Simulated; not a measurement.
# WSe2 (layers cut from the bulk crystal): band gap by G0W0 on PBEsol, part 2 of 3

Aim: the quasiparticle gap of WSe2 (layers cut from the bulk crystal), starting from PBEsol.

PBEsol, then G0W0 on it, plane waves, PAW. Known limits of the many-body steps: not at the basis limit; coarse mesh for a sheet; no spin-orbit coupling.

So far: Set-up; Relaxation.

## 3. The PBEsol band structure

Levels along a band path, at the cheap level, show where the edges lie and whether the meshes to come will hold them.

This step: DFT, PBEsol, plane waves, PAW; PAW set soft_1.

The cell differs from the one that the last finished run ended in (c 59.800 → 54.800 Å).

Contents of input.yaml:

```yaml
crystal:
  lattice:
    - [3.2337893724, 0.0, 0.0]
    - [-1.6168946862, 2.800543747, 0.0]
    - [0.0, 0.0, 54.8]
  atoms:
    - { symbol: Se, position: [0.3333333333, 0.6666666667, 0.3559884775] }
    - { symbol: W, position: [0.6666666667, 0.3333333333, 0.3866714842] }
    - { symbol: Se, position: [0.3333333333, 0.6666666667, 0.4173668767] }
    - { symbol: Se, position: [0.6666666667, 0.3333333333, 0.4693430122] }
    - { symbol: W, position: [0.3333333333, 0.6666666667, 0.5] }
    - { symbol: Se, position: [0.6666666667, 0.3333333333, 0.5306569878] }
    - { symbol: Se, position: [0.3333333333, 0.6666666667, 0.5826331233] }
    - { symbol: W, position: [0.6666666667, 0.3333333333, 0.6133285158] }
    - { symbol: Se, position: [0.3333333333, 0.6666666667, 0.6440115225] }
  periodic: [true, true, false]
kpoints:
  mp_grid: { grid: [6, 6, 1] }
  band_path:
    path:
      - [0, 0, 0]
      - [0.5, 0, 0]
      - [0.3333333333333, 0.3333333333333, 0]
      - [0, 0, 0]
    npoints: 10
hamiltonian:
  xc: pbesol
  pseudopotentials: { kind: paw, paw: { folder: soft_1 }, xc_functional: pbe }
scf:
  occupations: { method: fermi_dirac, width: 0.02 }
  n_extra_bands: 7
output:
  eigenvalues: true
  forces: true
  stress: true
  write_density: true
  write_potential: true
  elf: true
  volumetric_format: npy
```

Command:

```
> dft run input.yaml --threads 2 --pin off --max-ram 92160MiB --backend cuda --events-out ev --progress --plain --runs-dir out --devices 1 --max-vram 13GiB
```

Numbers of over 12 decimals in the logs are rounded to 6 here.

What it wrote:

```text
[...]
GPUs: using 1 of 1 available (devices: 1).
[...]
GPU FFT provider: cuFFT
GPU libraries: cuBLAS 13.8.2, cuFFT 12.4.0, cuSOLVER 12.3.4
Crystal: 9 atoms, lattice volume = 496.289 Å³
Basis set: ecut = 420 eV, 9891 PW (Γ), exchange–correlation on 48×48×750 points (8 copies of the dense FFT grid, shifted against one another)
Bands: 76, of which v1, the nominal top of the filled ones, is band 69 counted from 1 (68 counted from 0)
Symmetry: 12 space group operations
[...]
k-points: 7 of 36 (time reversal used)
[...]
GPU buffer pool allocated for 216000 grid points (all kernels)
[...]
SCF iter  12: F=-63323.241769 eV  HF=-63323.241769 eV  |F-HF|=2.01e-8  |Δ(HF+E_count)|=   1.46e-7  Δρ=8.61e-7  dr2=7.42e-9  ethr=7.25e-11  ⟨swp⟩=24.9  Hψ=5593  notcnv=0
SCF 1 converged in 12 iterations: F = -63323.241769 eV  dr2 = 7.42e-9
[...]
NSCF: frozen V_eff on 31 k-points
WARN: The output density's exchange-correlation potential varies sharply where the density is thin. Do not read a vacuum level from v_tot or v_xc, or from such a field of the output density. On a cell that repeats whose density bears no net charge and no dipole along the vacuum's axis use v_es (v_loc + v_h of the components); under efield.dipole_correction with no amplitude use v_es + v_field, which holds any externa [...]
SCF converged after 12 iterations
Free energy (F): -63323.241769 eV
[...]
Internal energy: -63323.241769 eV  (E = F + TS)
E sigma→0 (E₀):  -63323.241769 eV
Fermi energy:    -4.316230 eV
[...]
--- Forces (eV/Å), atoms counted from 1 ---
  atom   1  Se     0.00000000     0.00000000    -0.09204145
  atom   2  W     -0.00000000    -0.00000000    -0.10076462
  atom   3  Se     0.00000000     0.00000000    -0.04236230
  atom   4  Se    -0.00000000    -0.00000000     0.01199735
  atom   5  W      0.00000000     0.00000000     0.00000000
  atom   6  Se    -0.00000000    -0.00000000    -0.01199735
  atom   7  Se     0.00000000     0.00000000     0.04236230
  atom   8  W     -0.00000000    -0.00000000     0.10076462
  atom   9  Se     0.00000000     0.00000000     0.09204145
  max |Σ_I F_I| component: 1.13e-16 eV/Å
--- 2D stress c σ (N/m, compression-positive) ---
        6.704852       0.000000       0.000000
        0.000000       6.704852       0.000000
        0.000000       0.000000       0.000000
  P = ½ c Tr σ = 6.7049 N/m
--- Band table (eV; the first three rows and the last of 7) ---
  k-point 0: bands = [... 65 lower, -6.1802, -5.9126, -5.0300, -4.7628, -2.0415, -2.0415, -2.0332, -2.0332, ... 3 higher]
  k-point 1: bands = [... 65 lower, -6.1422, -5.9188, -5.5565, -5.5207, -3.0430, -2.8601, -2.6115, -2.4733, ... 3 higher]
  k-point 2: bands = [... 65 lower, -6.3176, -6.3040, -6.1816, -6.1020, -3.1820, -2.9121, -2.7696, -2.6581, ... 3 higher]
  k-point 6: bands = [... 65 lower, -7.4011, -5.2962, -5.1468, -4.9963, -3.2803, -3.2650, -3.2646, -3.0274, ... 3 higher]
```

Wall time 16 s (1 × NVIDIA H100 80GB HBM3 (shared by 6 runs) with 2 threads of AMD EPYC 7R13 (Zen 3), shared host); peak memory 1.2 GiB; 12 s of CPU time.

This step gave:

```
filled bands                    : 69
gap                             : 0.9289 eV
valence top at                  : Γ
conduction bottom at            : k = (0.167, 0.167, 0.000)
least direct gap                : 1.716 eV
cell height                     : 54.80 Å
thickness between outer atoms   : 15.78 Å
ionisation potential (top face) : 4.763 eV
electron affinity (top face)    : 3.834 eV
```

The gap is indirect, with the least direct gap 0.79 eV higher.

The electronic bands at the labelled points (eV, zero at the top of the highest nominally filled band):

| point | band 66 | band 67 | band 68 | band 69 | band 70 | band 71 | band 72 | band 73 |
| --- | --- | --- | --- | --- | --- | --- | --- | --- |
| Γ | -1.42 | -1.15 | -0.27 | 0.00 | 2.72 | 2.72 | 2.73 | 2.73 |
| M | -1.38 | -1.31 | -1.13 | -0.99 | 2.31 | 2.34 | 2.35 | 2.36 |
| K | -2.64 | -0.53 | -0.38 | -0.23 | 1.48 | 1.50 | 1.50 | 1.74 |
| Γ | -1.42 | -1.15 | -0.27 | 0.00 | 2.72 | 2.72 | 2.73 | 2.73 |

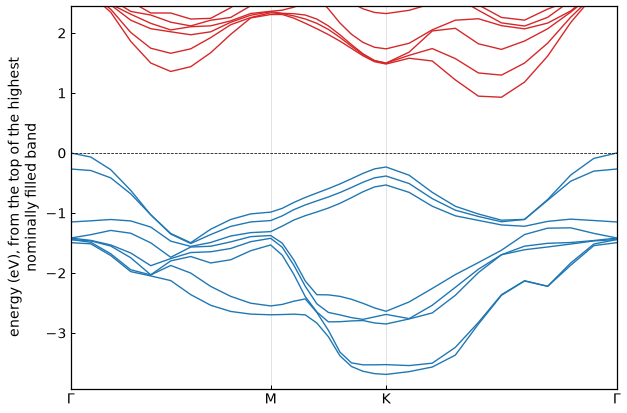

Electronic bands along the path; lines of filled and empty bands in two colours.

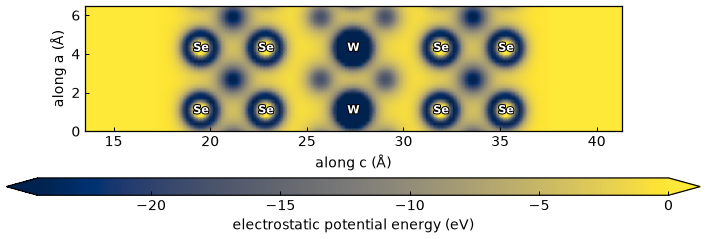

Electrostatic potential energy in the ca plane at fractional y = 0.667, with atoms of Se and W within 0.2 Å of it. With pseudopotentials it is smooth inside the atoms' cores, unlike the true potential. The far vacuum is left out of the map.

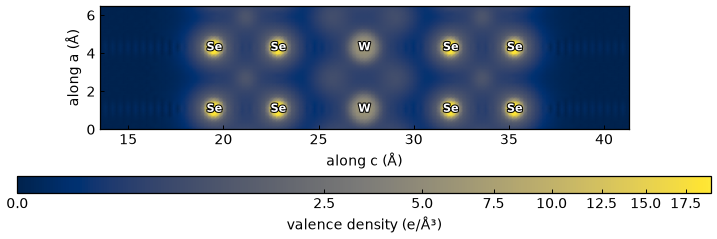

Valence density in the ca plane at fractional y = 0.667, with atoms of Se and W within 0.2 Å of it. It is the smooth field of the valence electrons, not physical close to the nuclei. The colour scale is stretched toward low values. The far vacuum is left out of the map.

## 4. The quasiparticle correction

Now the one-shot GW correction: screening in the RPA, then the self-energy of the levels asked for. This step takes PAW set soft_1 files.

This step: G0W0 on PBEsol, plane waves, PAW; PAW set soft_1.

input.yaml, the sections that differ from step 3:

```yaml
kpoints:
  mp_grid: { grid: [6, 6, 1] }
scf:
  occupations: { method: fixed }
  convergence: { dr2_threshold: 1.0e-10 }
gw:
  n_empty_bands: 660
  ecut_chi: 70.0
  qp_bands: [v3, c3]
  qp_kpoints: band_edges
  screening: { model: contour_deformation }
# crystal, hamiltonian: as in step 3
# output: removed
```

What it wrote:

```text
GPUs: using 1 of 1 available (devices: 1).
[...]
GPU FFT provider: cuFFT
GPU libraries: cuBLAS 13.8.2, cuFFT 12.4.0, cuSOLVER 12.3.4
Crystal: 9 atoms, lattice volume = 496.289 Å³
Basis set: ecut = 420 eV, 9891 PW (Γ)
Bands: 83, of which v1, the nominal top of the filled ones, is band 69 counted from 1 (68 counted from 0)
Symmetry: 12 space group operations
[...]
k-points: 7 of 36 (time reversal used)
[...]
GPU buffer pool allocated for 216000 grid points (all kernels)
[...]
SCF iter  15: F=-63323.241772 eV  HF=-63323.241772 eV  |F-HF|=1.86e-9  |Δ(HF+E_count)|=  9.46e-10  Δρ=4.57e-8  dr2=1.93e-11  ethr=1.00e-12  ⟨swp⟩=20.7  Hψ=3408  notcnv=0
SCF 1 converged in 15 iterations: F = -63323.241772 eV  dr2 = 1.93e-11
[...]
the band table was solved once the SCF had ended and its energy, with any forces and stress, was formed, with the checks that follow a solve (2994 applications of the Hamiltonian). They found nothing against the state; the energy, forces and stress were not computed again (output.eigenvalues in the input reference)
[...]
G₀W₀ screening: q 1/7
[... further progress lines ...]
SCF converged after 15 iterations
Free energy (F): -63323.241772 eV
[...]
Internal energy: -63323.241772 eV  (E = F + TS)
E sigma→0 (E₀):  -63323.241772 eV
Fermi energy:    -4.762522 eV
[...]
--- Band table (eV; the first three rows and the last of 7) ---
  k-point 0: bands = [... 65 lower, -6.1800, -5.9123, -5.0297, -4.7625, -2.0413, -2.0413, -2.0330, -2.0330, ... 10 higher]
  k-point 1: bands = [... 65 lower, -6.1420, -5.9186, -5.5562, -5.5204, -3.0428, -2.8599, -2.6113, -2.4731, ... 10 higher]
  k-point 2: bands = [... 65 lower, -6.3174, -6.3038, -6.1814, -6.1018, -3.1818, -2.9119, -2.7694, -2.6579, ... 10 higher]
  k-point 6: bands = [... 65 lower, -7.4009, -5.2960, -5.1466, -4.9961, -3.2800, -3.2648, -3.2643, -3.0272, ... 10 higher]
  ° read free of the cell's end (the report's vacuum.weakly_bound_levels)
--- G₀W₀: contour deformation, 7 samples at zero and on the imaginary axis and 1 off it, 36 q-points, 660 empty bands' worth ---
  eigenvalues of the whole cell's RPA ε∞ on this k-mesh (on a slab, of 1 + 4πα/V) = 1.3016, 6.1744, 6.1744; static W/v taken at q = 0 is 0.271457
  gw.qp_kpoints: band_edges: 5 of 7 stored k-points solved, in 1 pass; an edge of the gap read off the rows below is read off those points alone
    valence top: of the k-points left out ik 3 came nearest to being solved in a further pass, in band 69 (counted from 1, as in the quasiparticle table): it holds the edge there only if its correction is more favourable than any solved in that band by at least 0.986 eV; those differ by 0.089 eV
    conduction bottom: of the k-points left out ik 2 came nearest to being solved in a further pass, in band 70 (counted from 1, as in the quasiparticle table): it holds the edge there only if its correction is more favourable than any solved in that band by at least 0.652 eV; those differ by 0.155 eV
    ik  band        ε_KS         Σx   Σc(E_QP)       V_xc       Z   E_QP_lin       E_QP  E_QP is
     0    67     -5.9123   -18.1708     1.1765   -16.9605  0.7423    -5.9463    -5.9462  root
     0    68     -5.0297   -18.8935     0.9520   -17.9684  0.7575    -5.0029    -5.0029  root
     0    69     -4.7625   -19.3433     0.6234   -18.8364  0.7559    -4.6462    -4.6459  root
     0    70     -2.0413   -13.9714    -3.8391   -18.3901  0.7526    -1.4538    -1.4617  root
     0    71     -2.0413   -13.9714    -3.8391   -18.3901  0.7526    -1.4538    -1.4617  root
     0    72     -2.0330   -13.9618    -3.7775   -18.2983  0.7479    -1.4657    -1.4739  root
     1    67     -5.9186   -18.6767     1.2233   -17.4448  0.7422    -5.9272    -5.9272  root
     1    68     -5.5562   -18.9346     1.1631   -17.7899  0.7523    -5.5379    -5.5379  root
     1    69     -5.5204   -19.0839     0.9868   -18.1606  0.7509    -5.4569    -5.4568  root
     1    70     -3.0428   -13.4346    -3.5968   -17.5256  0.7564    -2.5433    -2.5486  root
     1    71     -2.8599   -13.3152    -3.6468   -17.4761  0.7522    -2.3399    -2.3458  root
     1    72     -2.6113   -13.6889    -3.7867   -18.0303  0.7519    -2.0492    -2.0565  root
     4    67     -5.9617   -19.4304     1.3006   -18.1698  0.7420    -5.9217    -5.9217  root
     4    68     -5.9087   -19.4818     1.2963   -18.2108  0.7404    -5.8834    -5.8833  root
     4    69     -5.8823   -19.5176     1.3027   -18.2475  0.7437    -5.8498    -5.8497  root
     4    70     -3.8336   -13.3981    -3.3413   -17.1883  0.7619    -3.3814    -3.3848  root
     4    71     -3.4651   -13.5056    -3.5014   -17.5127  0.7567    -2.9544    -2.9594  root
     4    72     -3.0360   -13.7613    -3.7205   -18.0235  0.7523    -2.4879    -2.4943  root
     5    67     -5.7673   -18.1835     1.1113   -17.0548  0.7495    -5.7847    -5.7847  root
     5    68     -5.6326   -18.4515     1.0637   -17.3823  0.7469    -5.6381    -5.6381  root
     5    69     -5.5351   -18.6644     1.0182   -17.6740  0.7500    -5.5073    -5.5073  root
     5    70     -3.1722   -14.4397    -3.7299   -18.6952  0.7519    -2.6408    -2.6466  root
     5    71     -2.9027   -14.4107    -3.8134   -18.7677  0.7470    -2.3525    -2.3592  root
     5    72     -2.5525   -15.0601    -3.9651   -19.5962  0.7394    -1.9727    -1.9816  root
     6    67     -5.2960   -18.0890     0.6745   -17.4419  0.7507    -5.2686    -5.2686  root
     6    68     -5.1466   -18.3248     0.5974   -17.7692  0.7482    -5.1048    -5.1048  root
     6    69     -4.9961   -18.6353     0.5214   -18.2112  0.7507    -4.8988    -4.8987  root
     6    70     -3.2800   -15.6189    -3.7576   -19.9808  0.7488    -2.6684    -2.6757  root
     6    71     -3.2648   -15.6124    -3.7562   -19.9900  0.7435    -2.6352    -2.6435  root
     6    72     -3.2643   -15.6054    -3.7565   -19.9833  0.7436    -2.6347    -2.6431  root
```

Run time: 98 s. Hardware: 1 × NVIDIA H100 80GB HBM3 (shared by 6 runs) with 2 threads; peak memory 2.7 GiB.

This step gave:

```
bands summed                                 : 729
plane waves in the screening matrix          : 639
q-points in the mesh                         : 36
G0W0 gap on the mesh                         : 1.261 eV
k of the valence top                         : 0, 0, 0
k of the conduction bottom                   : 0.1667, 0.1667, 0
starting gap on the mesh                     : 0.9289 eV
Z at the valence top                         : 0.7559
Z at the conduction bottom                   : 0.7619
least direct G0W0 gap on the computed points : 2.223 eV
```

The gap on the mesh goes from 0.93 eV to 1.26 eV, a correction of +0.33 eV. Between the two edge states, bare exchange in place of the xc potential would open the gap by 4.30 eV, and correlation takes back 3.96 eV.

Limits: finite bands, cutoff and mesh; coarse mesh for a sheet; no spin-orbit coupling. v1 is the top filled band, c1 the lowest empty one. Levels before and after the correction, in eV, zero at the valence-band top of each column:

|  | conduction bottom | valence top |
| --- | --- | --- |
| Kohn-Sham | 0.93 | 0.00 |
| G0W0 | 1.26 | 0.00 |

|  | level | occupation | energy (eV) |
| --- | --- | --- | --- |
| Kohn-Sham | Γ v3 | 2 | -1.150 |
| Kohn-Sham | Γ v2 | 2 | -0.267 |
| Kohn-Sham | Γ v1 | 2 | 0.000 |
| Kohn-Sham | Γ c1-c2 | 0 | 2.721 |
| Kohn-Sham | Γ c3 | 0 | 2.730 |
| Kohn-Sham | (0.167 0.167 0) v3 | 2 | -1.199 |
| Kohn-Sham | (0.167 0.167 0) v2 | 2 | -1.146 |
| Kohn-Sham | (0.167 0.167 0) v1 | 2 | -1.120 |
| Kohn-Sham | (0.167 0.167 0) c1 | 0 | 0.929 |
| Kohn-Sham | (0.167 0.167 0) c2 | 0 | 1.297 |
| Kohn-Sham | (0.167 0.167 0) c3 | 0 | 1.726 |
| G0W0 | Γ v3 | 2 | -1.300 |
| G0W0 | Γ v2 | 2 | -0.357 |
| G0W0 | Γ v1 | 2 | 0.000 |
| G0W0 | Γ c1-c2 | 0 | 3.184 |
| G0W0 | Γ c3 | 0 | 3.172 |
| G0W0 | (0.167 0.167 0) v3 | 2 | -1.276 |
| G0W0 | (0.167 0.167 0) v2 | 2 | -1.237 |
| G0W0 | (0.167 0.167 0) v1 | 2 | -1.204 |
| G0W0 | (0.167 0.167 0) c1 | 0 | 1.261 |
| G0W0 | (0.167 0.167 0) c2 | 0 | 1.687 |
| G0W0 | (0.167 0.167 0) c3 | 0 | 2.152 |

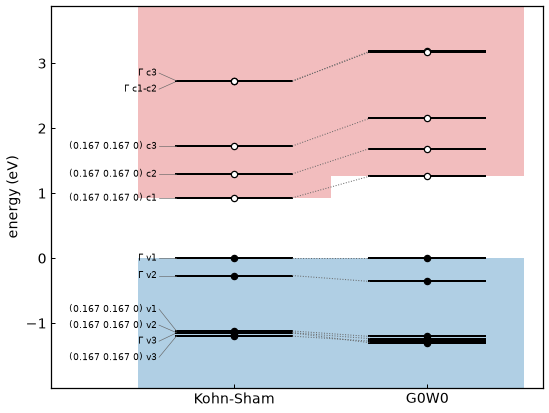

Levels before and after the correction. Shaded: valence and conduction bands. Filled marks are occupied levels, open marks empty ones.

How the two edges are built up, in eV (the quasiparticle level is the starting level plus Σx plus Σc less Vxc):

| run | edge | start | Σx | Σc | Vxc | Z | QP |
| --- | --- | --- | --- | --- | --- | --- | --- |
| G0W0 | valence top | -4.76 | -19.34 | 0.62 | -18.84 | 0.76 | -4.65 |
| G0W0 | conduction bottom | -3.83 | -13.40 | -3.34 | -17.19 | 0.76 | -3.38 |

[end of part 2 of 3]

[Paths, hosts, dates, memory and timing lines, banners, echoed tables and standing remarks are left out of the program output.]

[Logs are printed without paths, hosts, clocks, repeated set-up lines and the standing remarks that a program may print on its own settings, such as how far it seeks lower states.]

[Runs of the session that timed out or met a known fault of the program may be left out.]

[Cells called generated may have been cut or substituted from an entry of the Crystallography Open Database or the Materials Project.]

[Hosts, paths, dates, database ids (printed as entryN), source tags and the programs' standing remarks are cut or masked in the printed files.]
